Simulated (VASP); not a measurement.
# Optical absorption of BaTiO₃ with and without excitons

BaTiO₃ (space group R3m, No. 160), with a = 5.655 Å and c = 6.955 Å. VASP solved the Bethe–Salpeter equation on G₀W₀ levels that start from r²SCAN, with 4 filled and 5 empty bands. The dashed curve leaves the interaction of electron and hole out. All lines were widened by a Gaussian of 0.65 eV.

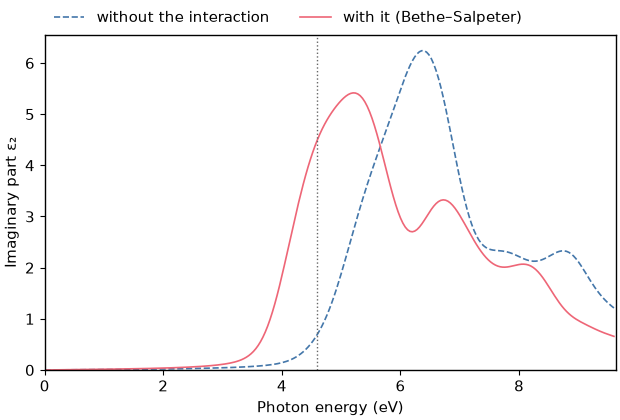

The dotted line marks the smallest vertical gap on the mesh, 4.58 eV. The run's lowest bright exciton lies at 4.16 eV, 0.42 eV below that gap: an electron and a hole bound to each other. The wide lines of the plot merge it with its neighbours. The interaction adds strength to the first part of the spectrum. The tallest peak lies at 5.2 eV with the interaction and at 6.4 eV without.

On a mesh of 6 × 6 × 6 k-points a binding energy isn't settled, but the trend is clear. Only the bands nearest the gap take part, so both curves lack strength, most of all at high energy. Spin–orbit coupling isn't included.

Values given without a source come from calculations.

Measured cost of this study's runs, whether or not they are used above (VASP, r2SCAN, BaTiO3, 5 atoms, k-mesh 6×6×6, cutoff 440 eV), all on 8 MPI ranks of Intel Xeon 6975P-C (Granite Rapids), shared host:

| run | bands | screening cutoff | runs | wall time |
| --- | --- | --- | --- | --- |
| SCF and bands | – | – | 1 | 55 s |
| empty bands | – | – | 1 | 29 s |
| ALGO = BSE | 152 | 100 eV | 2 | 8.4 to 44 s each |

Each time is that of one step. Some steps read the files of earlier runs, which need not all be listed here.
